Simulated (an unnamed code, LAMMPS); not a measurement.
# Amorphous Al2O3 at 2.87 g/cm^3 (90 atoms), relaxed: mesh and functional compared

Which bonds does the relaxation leave, and how do the Kohn-Sham gap, forces and pressure change with k-mesh and functional?

Calculated with the unnamed code: Kohn-Sham DFT, PBE, PAW (set soft_2), plane waves; cutoff 420 eV, Γ point, fermi-dirac smearing of 0.025 eV.

**The cell**

Density at the start: 2.87 g/cm³. The cell holds 90 atoms: 36 Al and 54 O. Cell: a = 10.206 Å, b = 10.206 Å, c = 10.206 Å, α = 90.0°, β = 90.0°, γ = 90.0°. 90 atoms (36 Al, 54 O) placed at random at 2.87 g/cm³, melted at 5000 K for 10 ps at fixed volume with the Morse and Coulomb pair potential with partial charges (Pedone, Malavasi, Menziani, Cormack and Segre, J. Phys. Chem. B 110, 11780 (2006)). Quenched from 5000 K to 300 K at 50 K/ps and fixed volume, held 5 ps, then minimised at fixed cell.

The atoms were relaxed with PBE. The walk converged after 5 steps, with a largest force component of 0.0319 eV/Å; it began at an r.m.s. force component of 0.35 eV/Å. The energy fell by 15.0 meV an atom.

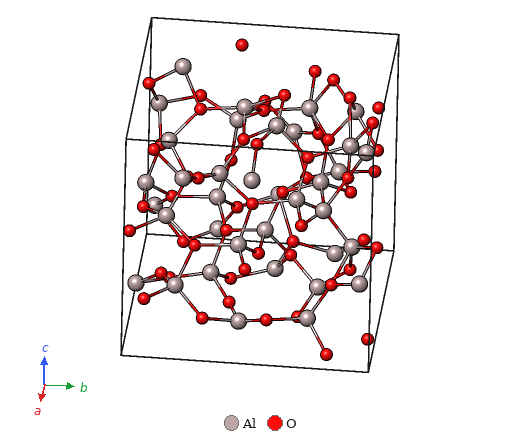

The relaxed cell. Bonds to atoms that aren't drawn are left out. Some periodic images of atoms are drawn too.

The input of the reference single point:

```yaml
crystal:
  lattice:
    - [10.2057, 0.0, 0.0]
    - [0.0, 10.2057, 0.0]
    - [0.0, 0.0, 10.2057]
  atoms:
    - { symbol: Al, position: [0.78911, 0.44349, 0.42881] }
    - { symbol: Al, position: [0.45306, 0.73942, 0.55156] }
    - { symbol: Al, position: [0.15118, 0.77622, 0.05527] }
    - { symbol: Al, position: [0.90263, 0.96288, 0.95807] }
    [... 84 atom lines left out ...]
    - { symbol: O, position: [0.90618, 0.31565, 0.14434] }
    - { symbol: O, position: [0.05149, 0.37228, 0.9313] }
kpoints:
  mp_grid: { grid: [1, 1, 1] }
hamiltonian:
  xc: pbe
scf:
  occupations: { method: fermi_dirac, width: 0.025 }
output:
  forces: true
  stress: true
  populations: true
  dos:
    method: { smearing: { sigma: 0.08 } }
    de: 0.05
    projected: { site_lists: { Al: [Al], O: [O] } }
  eigenvalues: true
  write_density: true
  write_potential: true
  volumetric_format: npy
```

**Bonds after relaxation**

Bonds by pair of elements; cutoffs follow the first minimum of g(r), held within bounds set by covalent radii, and pairs that aren't listed don't count as bonded:

```tsv
pair A-B	cutoff (Å)	bonds	mean length (Å)	spread (Å)	shortest (Å)	B about A	A about B
O-Al	2.23	152	1.83	0.07	1.70	2.81	4.22
```

How many atoms have how many bonded neighbours:

```tsv
element	mean	2	3	4	5
Al	4.22	0	0	28	8
O	2.81	10	44	0	0
```

**Levels of theory**

Single points at the relaxed geometry:

| functional | k-mesh | Kohn-Sham gap (eV) | pressure (GPa) | r.m.s. force component (eV/Å) | SCF cycles | time |
| --- | --- | --- | --- | --- | --- | --- |
| PBE | 1×1×1 | 3.448 | -3.27 | 0.006 | 9 | 16 s |
| PBE | 2×2×2 | 3.449 | -3.23 | 0.008 | 9 | 2.3 min |
| HSE06 | 1×1×1 | 5.129 | -8.58 | 0.089 | 15 | 3.4 min |
| r2SCAN | 1×1×1 | 4.094 | -8.33 | 0.068 | 9 | 38 s |
| PBEsol | 1×1×1 | 3.343 | -6.57 | 0.032 | 10 | 16 s |

The gap is that between the highest filled and lowest empty Kohn-Sham level on the run's k-points. Cutoffs: 420 eV for PBE, HSE06 and PBEsol; 500 eV for r2SCAN. Times come from shared hosts and are rough.

**Findings**

By these cutoffs 78 % of Al atoms have 4 and 81 % of O atoms have 3 neighbours. The Kohn-Sham gap is 3.45 eV with PBE on the 1×1×1 mesh and 3.45 eV on 2×2×2. On the 1×1×1 mesh HSE06 changes the gap by +1.68 eV against PBE. Carrying that shift over to the 2×2×2 mesh gives 3.45 + 1.68 = 5.13 eV, an estimate that takes the shift to be alike at all k-points. On the reference's mesh the gap changes with r2SCAN by +0.65 eV and PBEsol by -0.11 eV. Against the reference the pressure changes with HSE06 by -5.3 GPa, r2SCAN by -5.1 GPa and PBEsol by -3.3 GPa; a negative change means a smaller volume than PBE would take. The denser mesh moves the energy by -1.9 meV/atom and the pressure by +0.04 GPa.

Limits: All single points share the geometry relaxed with PBE. The density was set when the cell was made, as one point of a scan, and needn't be that of the real material. One sample; tail or defect levels can set the gap of a disordered cell. The quench rate of 50 K/ps is many orders above laboratory rates, so the cell is likely richer in defects and strain than a real sample. The network of bonds at the start is that of the classical potential that made the cell, and needn't be the one that DFT or experiment would give. In some runs the program notes that the exchange threshold is loose for the stress and the SCF threshold is loose for the stress.

Measured cost of this study's runs, whether or not they are used above (Al2O3, 90 atoms), on shared hosts:

| program | run | level | k-mesh | cutoff | hardware | wall time |
| --- | --- | --- | --- | --- | --- | --- |
| unnamed code | SCF | PBE | 1×1×1 | 420 eV | 4 threads of Arm Neoverse V1 | 10 s |
| unnamed code | relaxation of atoms | PBE | 1×1×1 | 420 eV | 4 threads of Arm Neoverse V1 | 36 s |
| unnamed code | SCF and DOS | PBE | 1×1×1 | 420 eV | 4 threads of Arm Neoverse V1 | 16 s |
| unnamed code | SCF and DOS | PBE | 2×2×2 | 420 eV | 4 threads of Arm Neoverse V1 | 2.3 min |
| unnamed code | SCF and DOS | HSE06 | 1×1×1 | 420 eV | 4 threads of Arm Neoverse V1 | 3.4 min |
| unnamed code | SCF and DOS | r2SCAN | 1×1×1 | 500 eV | 4 threads of Arm Neoverse V1 | 38 s |
| unnamed code | SCF and DOS | PBEsol | 1×1×1 | 420 eV | 4 threads of Arm Neoverse V1 | 16 s |

[Logs are printed without paths, hosts, clocks, repeated set-up lines and the standing remarks that a program may print on its own settings, such as how far it seeks lower states.]

[Hosts, paths, dates, database ids (printed as entryN), source tags and the programs' standing remarks are cut or masked in the printed files.]
